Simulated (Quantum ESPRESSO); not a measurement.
# 1T-MgBr₂ bilayer: X-ray emission and the states behind it

1T-MgBr₂ bilayer, a = 3.810 Å in the plane. Computed with PBEsol in Quantum ESPRESSO (a plane-wave cutoff of 544 eV and 12 × 12 × 1 k-points). Each emission line was made from the density of states around the emitting atom, broadened by 0.5 eV (Gaussian, full width), by the core hole's lifetime and by 0.05 eV more for each eV of depth, for the lifetime of the hole that is left in the band, without transition matrix elements; energies count from the valence-band top, not from the core level.

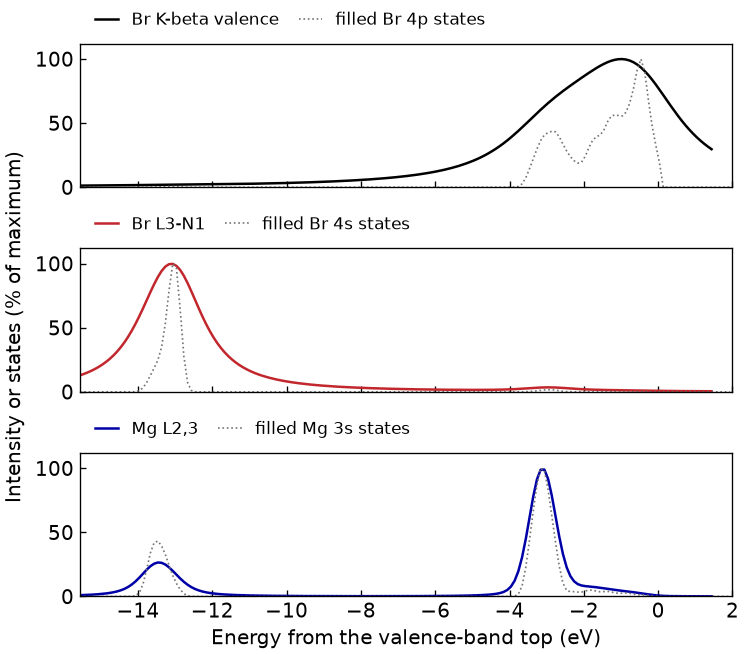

Maxima of at least 15 % of a line's height: Br K-beta valence at −1.0 eV; Br L3-N1 at −13.1 eV; Mg L2,3 at −13.4 eV (27 %) and −3.1 eV (100 %). Each line shows only some of the states around its own atom: Br K-beta valence the p states of Br; Br L3-N1 the s states of Br; Mg L2,3 the s and d states of Mg (this run's projection holds Mg 3s alone).

Measured cost of this study's runs, whether or not they are used above (PBEsol, MgBr2, 6 atoms, k-mesh 12×12×1, cutoff 544.2 eV), all on 8 MPI ranks of AMD EPYC 7B13 (Zen 3), shared host:

| program | run | wall time |
| --- | --- | --- |
| Quantum ESPRESSO's pw.x | SCF | 32 s |
| Quantum ESPRESSO's projwfc.x | projections | 1.7 s |

Each time is that of one step. Some steps read the files of earlier runs, which need not all be listed here.

[This study's Quantum ESPRESSO runs used version 7.5.]
